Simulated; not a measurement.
**BeBH3 (singlet): correlated methods under varied settings at distance B1–Be2 = 2.580 Å**

Aim: run BeBH3 (singlet) at one geometry under a spread of methods and options, and see what each costs and gives.

Program: an electronic-structure code, Gaussian basis. Level of theory: the settings change from run to run. These are calculated values, not measurements.

18 further runs of the same task are left out: 4 for a mislabelled method, 10 that didn't finish, 4 set aside as unsound or not needed.

## (1) The geometry

The geometry derives from a PBE0/def2-TZVP stationary point (not a proven minimum). One bond is set to the value named and the two fragments are kept rigid.

5 atoms, charge 0, spin multiplicity 1.

Atoms are counted from 1 here; the program's logs count them from 0.

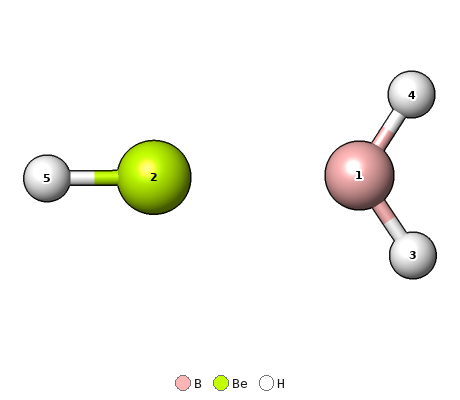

The structure; boron pink, beryllium green, hydrogen white; atoms are numbered from 1 in the order of the file.

## (2) MP2 on UHF/cc-pVDZ

Contents of in.yaml:

```yaml
crystal:
  periodic: [false, false, false]
  atoms:
    - {symbol: B, position_ang: [0.000000, 0.000000, 1.132296]}
    - {symbol: Be, position_ang: [0.000000, 0.000000, -1.447704]}
    - {symbol: H, position_ang: [0.000000, 1.003181, 1.794152]}
    - {symbol: H, position_ang: [0.000000, -1.003180, 1.794152]}
    - {symbol: H, position_ang: [0.000000, 0.000000, -2.788933]}
basis:
  gaussian: {orbitals: cc-pVDZ}
magnetization: {spin_polarized: true, initial_magnetization: 0}
correlation: {method: mp2, electrons: valence}
scf: {lower_state_search: light}
output: {forces: true}
```

On the command line:

```
$ dft run in.yaml --threads 1 --pin off --events-out ev --progress --plain --max-ram 2393MiB
```

What it wrote:

```text
Functional definition: HF
  name "HF"
  cite "Fock, Z. Phys. 61, 126 (1930) doi:10.1007/BF01340294"
  parent pbe
  exchange = exact_x
  correlation = 0
393 factors; integrals over basis functions are off by at most 9.8e-4 eV
mean field evaluation 1: about -1113.2809 eV, gradient 8.4e0 eV
mean field evaluation 2: about -1113.3058 eV, gradient 8.4e0 eV
mean field evaluation 4: about -1114.3618 eV, gradient 3.0e-1 eV
mean field evaluation 8: about -1114.3616 eV, gradient 1.5e-3 eV
mean field evaluation 16: about -1114.0887 eV, gradient 1.7e0 eV
mean field -1114.36161069 eV, -40.9520338513 hartree, gradient 7.4e-6 eV, S^2 0.000000; 4 other end points of the search recorded, 0 dependent functions left out
1 core orbitals not correlated: weight in the atoms' cores, before any rotation towards them, 1.000 or more for the frozen orbitals, at most 0.000 for the correlated occupied ones
reference -1114.36161069 eV, -40.9520338513 hartree; 5, 5 occupied and 37, 37 virtual orbitals, 393 factors
second order -3.36226427 eV of doubles, -0.00000000 eV of singles
the calculation of the forces begins
Total energy: -1117.72387495 eV, -41.0755947840 hartree
Atom 0 at     0.000000     0.000000     1.132296 Å, force    -0.000000    -0.000000    -2.256156 eV/Å
Atom 1 at     0.000000     0.000000    -1.447704 Å, force    -0.000000    -0.000000     2.631039 eV/Å
Atom 2 at     0.000000     1.003181     1.794152 Å, force    -0.000000     0.371807    -0.188374 eV/Å
Atom 3 at     0.000000    -1.003180     1.794152 Å, force     0.000000    -0.371807    -0.188374 eV/Å
Atom 4 at     0.000000     0.000000    -2.788933 Å, force     0.000000     0.000000     0.001866 eV/Å
Dipole moment:     0.000000     0.000000    -0.060933 e Å
```

Wall time 0.42 s (1 thread of Arm Neoverse V1, shared host).

From the report: ⟨S²⟩ of the determinant 0.000 (pure singlet: 0.00).

## (3) BCCD(T) on RHF/aug-cc-pVDZ

in.yaml: that of step 2 with these lines changed.

```diff
@@ -9,6 +9,5 @@
 basis:
-  gaussian: {orbitals: cc-pVDZ}
-magnetization: {spin_polarized: true, initial_magnetization: 0}
-correlation: {method: mp2, electrons: valence}
-scf: {lower_state_search: light}
-output: {forces: true}
+  gaussian: {orbitals: aug-cc-pVDZ}
+magnetization: {spin_polarized: false}
+correlation: {method: bccd_t, electrons: valence}
+scf: {lower_state_search: off}
```

Same command.

What it wrote, shortened:

```text
Functional definition: HF
  name "HF"
  cite "Fock, Z. Phys. 61, 126 (1930) doi:10.1007/BF01340294"
  parent pbe
[...]
689 factors; integrals over basis functions are off by at most 1.0e-3 eV
[...]
mean field -1114.39632962 eV, -40.9533097484 hartree, gradient 4.5e-6 eV, S^2 0.000000; 0 other end points of the search recorded, 0 dependent functions left out
1 core orbitals not correlated: weight in the atoms' cores, before any rotation towards them, 1.000 or more for the frozen orbitals, at most 0.000 for the correlated occupied ones
reference -1114.39632962 eV, -40.9533097484 hartree; 5, 5 occupied and 67, 67 virtual orbitals, 689 factors
second order -3.49650214 eV of doubles, -0.00000000 eV of singles
cycle   1  -4.17297709 eV  change   -6.8e-1 eV  update   6.5e-2
[...]
cycle  10  -4.43703640 eV  change    5.9e-6 eV  update   4.3e-6
perturbative correction -0.10335298 eV, -0.0037981521 hartree
Total energy: -1118.93671900 eV, -41.1201659808 hartree
Checks for a lower state left out: stability, starts, cluster_reference, orbital_swaps, neighbouring_geometries, increment
```

Run time: 1.4 s. Hardware: 1 thread of Arm Neoverse V1, shared host.

From the report: correlation -4.5404 eV; largest double amplitude 0.05.

## (4) BCCD on UHF/def2-SVP

in.yaml: that of step 3 with these lines changed.

```diff
@@ -9,5 +9,5 @@
 basis:
-  gaussian: {orbitals: aug-cc-pVDZ}
-magnetization: {spin_polarized: false}
-correlation: {method: bccd_t, electrons: valence}
-scf: {lower_state_search: off}
+  gaussian: {orbitals: def2-SVP, point_charges: [{charge: 0.50, position_ang: [3.560, 0.760, -0.535]}]}
+magnetization: {spin_polarized: true, initial_magnetization: 0}
+correlation: {method: bccd, electrons: all}
+output: {forces: true}
```

Same command.

What it wrote, shortened:

```text
Functional definition: HF
  name "HF"
  cite "Fock, Z. Phys. 61, 126 (1930) doi:10.1007/BF01340294"
  parent pbe
[...]
429 factors; integrals over basis functions are off by at most 8.7e-4 eV
[...]
mean field -1113.35341022 eV, -40.9149831675 hartree, gradient 5.7e-6 eV, S^2 0.000000; 4 other end points of the search recorded, 0 dependent functions left out
reference -1113.35341022 eV, -40.9149831675 hartree; 6, 6 occupied and 32, 32 virtual orbitals, 429 factors
second order -3.17893451 eV of doubles, -0.00000000 eV of singles
cycle   1  -3.79203136 eV  change   -6.1e-1 eV  update   6.3e-2
[...]
cycle  13  -4.03935413 eV  change   -5.8e-7 eV  update   5.2e-7
[...]
Total energy: -1117.39276435 eV, -41.0634266937 hartree
Atom 0 at     0.000000     0.000000     1.132296 Å, force     0.138014     0.009648    -1.845981 eV/Å
Atom 1 at     0.000000     0.000000    -1.447704 Å, force    -0.143694    -0.045761     2.227609 eV/Å
Atom 2 at     0.000000     1.003181     1.794152 Å, force    -0.017763     0.313333    -0.249130 eV/Å
Atom 3 at     0.000000    -1.003180     1.794152 Å, force    -0.044044    -0.301391    -0.282987 eV/Å
Atom 4 at     0.000000     0.000000    -2.788933 Å, force     0.062432     0.015685     0.128977 eV/Å
Dipole moment:    -0.146534    -0.033037    -0.039371 e Å
```

Wall time 2.9 s (1 thread of Arm Neoverse V1, shared host).

From the report: ⟨S²⟩ of the determinant 0.000 (pure singlet: 0.00); correlation -4.0394 eV; largest double amplitude 0.05.

## (5) BCCD(T) on RHF/def2-SVP

in.yaml: that of step 4 with these lines changed.

```diff
@@ -9,5 +9,6 @@
 basis:
-  gaussian: {orbitals: def2-SVP, point_charges: [{charge: 0.50, position_ang: [3.560, 0.760, -0.535]}]}
-magnetization: {spin_polarized: true, initial_magnetization: 0}
-correlation: {method: bccd, electrons: all}
+  gaussian: {orbitals: def2-SVP}
+magnetization: {spin_polarized: false}
+correlation: {method: bccd_t, electrons: outside_noble_gas}
+accuracy: high
 output: {forces: true}
```

The command is unchanged.

What it wrote, shortened:

```text
Functional definition: HF
  name "HF"
  cite "Fock, Z. Phys. 61, 126 (1930) doi:10.1007/BF01340294"
  parent pbe
[...]
844 factors; integrals over basis functions are off by at most 3.3e-9 eV
[...]
mean field -1113.39814306 eV, -40.9166270693 hartree, gradient 2.7e-8 eV, S^2 0.000000; 0 other end points of the search recorded, 0 dependent functions left out
2 core orbitals not correlated: weight in the atoms' cores, before any rotation towards them, 1.000 or more for the frozen orbitals, at most 0.000 for the correlated occupied ones
reference -1113.39814306 eV, -40.9166270693 hartree; 4, 4 occupied and 32, 32 virtual orbitals, 844 factors
second order -3.10892044 eV of doubles, -0.00000000 eV of singles
cycle   1  -3.72515782 eV  change   -6.2e-1 eV  update   6.3e-2
[...]
cycle  22  -3.97343931 eV  change   4.7e-11 eV  update  4.4e-10
perturbative correction -0.08145050 eV, -0.0029932507 hartree
[...]
Total energy: -1117.45303288 eV, -41.0656415214 hartree
Atom 0 at     0.000000     0.000000     1.132296 Å, force     0.000000     0.000000    -2.032528 eV/Å
Atom 1 at     0.000000     0.000000    -1.447704 Å, force     0.000000    -0.000000     2.334464 eV/Å
Atom 2 at     0.000000     1.003181     1.794152 Å, force    -0.000000     0.365485    -0.183239 eV/Å
Atom 3 at     0.000000    -1.003180     1.794152 Å, force    -0.000000    -0.365485    -0.183239 eV/Å
Atom 4 at     0.000000     0.000000    -2.788933 Å, force     0.000000     0.000000     0.064543 eV/Å
Dipole moment:    -0.000000     0.000000    -0.067311 e Å
```

Wall time 2 s (1 thread of Arm Neoverse V1, shared host).

From the report: correlation -4.0549 eV; largest double amplitude 0.07.

## (6) CCSD(T)/cc-pVDZ

in.yaml: that of step 5 with these lines changed.

```diff
@@ -9,6 +9,6 @@
 basis:
-  gaussian: {orbitals: def2-SVP}
-magnetization: {spin_polarized: false}
-correlation: {method: bccd_t, electrons: outside_noble_gas}
-accuracy: high
+  gaussian: {orbitals: cc-pVDZ}
+magnetization: {spin_polarized: true, initial_magnetization: 0}
+hamiltonian: {xc: {name: r2SCAN}}
+correlation: {method: ccsd_t, electrons: valence}
 output: {forces: true}
```

Launched as before.

What it wrote, shortened:

```text
Functional definition: r2SCAN
  name "r2SCAN"
  cite "Furness, Kaplan, Ning, Perdew & Sun, J. Phys. Chem. Lett. 11, 8208 (2020) doi:10.1021/acs.jpclett.0c02405"
  cite "Furness, Kaplan, Ning, Perdew & Sun, J. Phys. Chem. Lett. 11, 9248 (2020) doi:10.1021/acs.jpclett.0c03077"
  parent r2scan
[...]
393 factors; integrals over basis functions are off by at most 9.8e-4 eV
[...]
mean field -1121.81304542 eV, -41.2258690270 hartree, gradient 2.4e-6 eV, S^2 0.000000; 2 other end points of the search recorded, 0 dependent functions left out
1 core orbitals not correlated: weight in the atoms' cores, before any rotation towards them, 1.000 or more for the frozen orbitals, at most 0.000 for the correlated occupied ones
reference -1114.20816958 eV, -40.9463949945 hartree; 5, 5 occupied and 37, 37 virtual orbitals, 393 factors
second order -3.45434951 eV of doubles, -0.10892343 eV of singles
cycle   1  -4.19003877 eV  change   -6.3e-1 eV  update   6.0e-2
[...]
cycle  13  -4.43391918 eV  change   -2.4e-7 eV  update   2.1e-7
perturbative correction -0.09278437 eV, -0.0034097628 hartree
[...]
Total energy: -1118.73487313 eV, -41.1127482817 hartree
Atom 0 at     0.000000     0.000000     1.132296 Å, force     0.000000    -0.000000    -2.199895 eV/Å
Atom 1 at     0.000000     0.000000    -1.447704 Å, force     0.000000     0.000000     2.516572 eV/Å
Atom 2 at     0.000000     1.003181     1.794152 Å, force     0.000000     0.456597    -0.137249 eV/Å
Atom 3 at     0.000000    -1.003180     1.794152 Å, force    -0.000000    -0.456597    -0.137249 eV/Å
Atom 4 at     0.000000     0.000000    -2.788933 Å, force     0.000000    -0.000000    -0.042179 eV/Å
Dipole moment:     0.000000    -0.000000    -0.048489 e Å
```

Wall time 6.5 s (1 thread of Arm Neoverse V1, shared host).

From the report: ⟨S²⟩ of the determinant 0.000 (pure singlet: 0.00); correlation -4.5267 eV; T1 0.012; largest double amplitude 0.09. The orbitals are Kohn-Sham ones, so correlation energy and T1 don't compare with those on Hartree-Fock orbitals.

## (7) NEVPT2(4,4)/def2-mTZVP

in.yaml: that of step 6 with these lines changed.

```diff
@@ -9,6 +9,5 @@
 basis:
-  gaussian: {orbitals: cc-pVDZ}
-magnetization: {spin_polarized: true, initial_magnetization: 0}
-hamiltonian: {xc: {name: r2SCAN}}
-correlation: {method: ccsd_t, electrons: valence}
+  gaussian: {orbitals: def2-mTZVP}
+correlation: {method: sc_nevpt2, electrons: outside_noble_gas, active_space: {window: {electrons: 4, orbitals: 4}}}
+accuracy: high
 output: {forces: true}
```

Same command.

What it wrote, shortened:

```text
Functional definition: HF
  name "HF"
  cite "Fock, Z. Phys. 61, 126 (1930) doi:10.1007/BF01340294"
  parent pbe
[...]
834 factors; integrals over basis functions are off by at most 6.0e-9 eV
[...]
mean field -1114.37006852 eV, -40.9523446709 hartree, gradient 1.6e-8 eV, S^2 0.000000; 0 other end points of the search recorded, 0 dependent functions left out
reference -1114.37006852 eV, -40.9523446709 hartree; 6, 6 occupied and 33, 33 virtual orbitals, 834 factors
state -1115.37337260 eV, -40.9892154159 hartree
state -1115.37337260 eV, -40.9892154159 hartree; corrected -1117.10596301 eV, -41.0528869391 hartree
[...]
WARN: the results are in doubt because the forces break the atoms' symmetry
Total energy: -1117.10596301 eV, -41.0528869391 hartree
Atom 0 at     0.000000     0.000000     1.132296 Å, force     0.000000    -0.279335    -1.515664 eV/Å
Atom 1 at     0.000000     0.000000    -1.447704 Å, force     0.000000     0.000749     2.526291 eV/Å
Atom 2 at     0.000000     1.003181     1.794152 Å, force    -0.000000     0.168483    -0.310414 eV/Å
Atom 3 at     0.000000    -1.003180     1.794152 Å, force    -0.000000     0.110187    -0.492674 eV/Å
Atom 4 at     0.000000     0.000000    -2.788933 Å, force    -0.000000    -0.000085    -0.207539 eV/Å
Dipole moment:    -0.000000     0.001202    -0.049299 e Å
In doubt: the forces break the atoms' symmetry
```

It took 1.6 s on 1 thread of Arm Neoverse V1, shared host.

From the report: 36 determinants; active occupations 1.98, 1.93, 0.07, 0.02. Mind the lines of doubt at the end of the log.

## (8) CCSD(T) on UHF/6-31++G**

in.yaml: that of step 7 with these lines changed.

```diff
@@ -9,5 +9,4 @@
 basis:
-  gaussian: {orbitals: def2-mTZVP}
-correlation: {method: sc_nevpt2, electrons: outside_noble_gas, active_space: {window: {electrons: 4, orbitals: 4}}}
-accuracy: high
-output: {forces: true}
+  gaussian: {orbitals: "6-31++G**"}
+magnetization: {spin_polarized: true, initial_magnetization: 0}
+correlation: {method: ccsd_t, electrons: valence}
```

Same command.

What it wrote, shortened:

```text
Functional definition: HF
  name "HF"
  cite "Fock, Z. Phys. 61, 126 (1930) doi:10.1007/BF01340294"
  parent pbe
[...]
496 factors; integrals over basis functions are off by at most 1.4e-3 eV
[...]
mean field -1114.37923752 eV, -40.9526816255 hartree, gradient 1.1e-6 eV, S^2 0.000000; 5 other end points of the search recorded, 0 dependent functions left out
determinant -1114.37923752 eV, -40.9526816255 hartree, with singles and doubles -1118.63008790 eV, -41.1088974957 hartree
determinant -1112.03205264 eV, -40.8664241720 hartree, with singles and doubles -1115.99554446 eV, -41.0120798101 hartree
1 core orbitals not correlated: weight in the atoms' cores, before any rotation towards them, 1.000 or more for the frozen orbitals, at most 0.000 for the correlated occupied ones
reference -1114.37923752 eV, -40.9526816255 hartree; 5, 5 occupied and 50, 50 virtual orbitals, 496 factors
second order -3.39038343 eV of doubles, -0.00000000 eV of singles
cycle   1  -4.19684621 eV  change   -2.8e-1 eV  update   1.9e-2
[...]
cycle   8  -4.20803264 eV  change   -8.6e-6 eV  update   8.2e-6
perturbative correction -0.09431891 eV, -0.0034661559 hartree
Total energy: -1118.68158907 eV, -41.1107901287 hartree
```

Run time: 1.9 s. Hardware: 1 thread of Arm Neoverse V1, shared host.

From the report: ⟨S²⟩ of the determinant 0.000 (pure singlet: 0.00); correlation -4.3024 eV; T1 0.010; largest double amplitude 0.10.

## (9) BCCD/def2-TZVP

in.yaml: that of step 8 with these lines changed.

```diff
@@ -9,4 +9,7 @@
 basis:
-  gaussian: {orbitals: "6-31++G**"}
-magnetization: {spin_polarized: true, initial_magnetization: 0}
-correlation: {method: ccsd_t, electrons: valence}
+  gaussian: {orbitals: def2-TZVP}
+magnetization: {spin_polarized: false}
+hamiltonian: {xc: {name: PBE}}
+correlation: {method: bccd, electrons: all}
+accuracy: high
+scf: {omitted_lower_state_checks: [cluster_reference]}
```

Launched as before.

What it wrote, shortened:

```text
Functional definition: PBE
  name "PBE"
  cite "Perdew, Burke & Ernzerhof, Phys. Rev. Lett. 77, 3865 (1996) doi:10.1103/PhysRevLett.77.3865"
  parent pbe
[...]
1189 factors; integrals over basis functions are off by at most 3.5e-9 eV
[...]
mean field -1120.66988043 eV, -41.1838584885 hartree, gradient 4.3e-8 eV, S^2 0.000000; 0 other end points of the search recorded, 0 dependent functions left out
reference -1114.26482651 eV, -40.9484770983 hartree; 6, 6 occupied and 62, 62 virtual orbitals, 1189 factors
second order -5.09015737 eV of doubles, -0.26764401 eV of singles
cycle   1  -6.01022706 eV  change   -6.6e-1 eV  update   6.3e-2
[...]
cycle  23  -6.26166916 eV  change   6.1e-10 eV  update  6.9e-10
Total energy: -1120.52649567 eV, -41.1785891956 hartree
Checks for a lower state left out: cluster_reference
```

Wall time 5.5 s (1 thread of Arm Neoverse V1, shared host); peak memory 0.31 GiB.

From the report: correlation -6.2617 eV; largest double amplitude 0.06.

## (10) BCCD(T) on RHF/cc-pVDZ

in.yaml: that of step 9 with these lines changed.

```diff
@@ -9,7 +9,6 @@
 basis:
-  gaussian: {orbitals: def2-TZVP}
+  gaussian: {orbitals: cc-pVDZ}
 magnetization: {spin_polarized: false}
-hamiltonian: {xc: {name: PBE}}
-correlation: {method: bccd, electrons: all}
+correlation: {method: bccd_t, electrons: outside_noble_gas}
 accuracy: high
-scf: {omitted_lower_state_checks: [cluster_reference]}
+output: {forces: true}
```

Launched as before.

What it wrote, shortened:

```text
Functional definition: HF
  name "HF"
  cite "Fock, Z. Phys. 61, 126 (1930) doi:10.1007/BF01340294"
  parent pbe
[...]
908 factors; integrals over basis functions are off by at most 8.1e-9 eV
[...]
mean field -1114.36164213 eV, -40.9520350068 hartree, gradient 1.8e-8 eV, S^2 0.000000; 0 other end points of the search recorded, 0 dependent functions left out
2 core orbitals not correlated: weight in the atoms' cores, before any rotation towards them, 1.000 or more for the frozen orbitals, at most 0.000 for the correlated occupied ones
reference -1114.36164213 eV, -40.9520350068 hartree; 4, 4 occupied and 37, 37 virtual orbitals, 908 factors
second order -3.33895835 eV of doubles, -0.00000000 eV of singles
cycle   1  -4.01174298 eV  change   -6.7e-1 eV  update   6.4e-2
[...]
cycle  21  -4.27195378 eV  change   5.5e-10 eV  update  9.2e-10
perturbative correction -0.08971959 eV, -0.0032971340 hartree
[...]
Total energy: -1118.72331550 eV, -41.1123235466 hartree
Atom 0 at     0.000000     0.000000     1.132296 Å, force    -0.000000     0.000000    -2.194473 eV/Å
Atom 1 at     0.000000     0.000000    -1.447704 Å, force    -0.000000    -0.000000     2.521832 eV/Å
Atom 2 at     0.000000     1.003181     1.794152 Å, force     0.000000     0.455231    -0.138121 eV/Å
Atom 3 at     0.000000    -1.003180     1.794152 Å, force     0.000000    -0.455231    -0.138121 eV/Å
Atom 4 at     0.000000     0.000000    -2.788933 Å, force     0.000000     0.000000    -0.051117 eV/Å
Dipole moment:     0.000000    -0.000000    -0.048999 e Å
```

Wall time 3 s (1 thread of Arm Neoverse V1, shared host).

From the report: correlation -4.3617 eV; largest double amplitude 0.09.

## (11) The runs in one table

Where basis and cores are those of an earlier RCCSDT(Q)/cc-pVDZ run (-1118.7501 eV), and the state is the same kind, the miss against it is given. † marks a result that the program doubts.

| level | correlated | functions | energy (eV) | from RCCSDT(Q) (meV) | time |
| --- | --- | --- | --- | --- | --- |
| MP2 on UHF/cc-pVDZ | valence | 43 | -1117.7239 |  | 0.42 s |
| BCCD(T) on RHF/aug-cc-pVDZ | valence | 73 | -1118.9367 |  | 1.4 s |
| BCCD on UHF/def2-SVP (beside a point charge) | all | 38 | -1117.3928 |  | 2.9 s |
| BCCD(T) on RHF/def2-SVP | outside noble gas | 38 | -1117.4530 |  | 2 s |
| CCSD(T)/cc-pVDZ (on r2SCAN orbitals) | valence | 43 | -1118.7349 |  | 6.5 s |
| NEVPT2(4,4)/def2-mTZVP † | outside noble gas | 39 | -1117.1060 |  | 1.6 s |
| CCSD(T) on UHF/6-31++G** | valence | 56 | -1118.6816 |  | 1.9 s |
| BCCD/def2-TZVP (on PBE orbitals) | all | 68 | -1120.5265 |  | 5.5 s |
| BCCD(T) on RHF/cc-pVDZ | outside noble gas | 43 | -1118.7233 | 26.8 | 3 s |

## (12) Results

```
quantity                                        value
    runs                                            9
quickest                   MP2 on UHF/cc-pVDZ, 0.42 s
 slowest  CCSD(T)/cc-pVDZ (on r2SCAN orbitals), 6.5 s
```

**Reading.** Total energies in different bases, with other cores or another treatment of relativity can't be set against each other. CCSD(T)/cc-pVDZ (on r2SCAN orbitals) took 16 times as long as MP2 on UHF/cc-pVDZ; the jobs differ in more than the method.
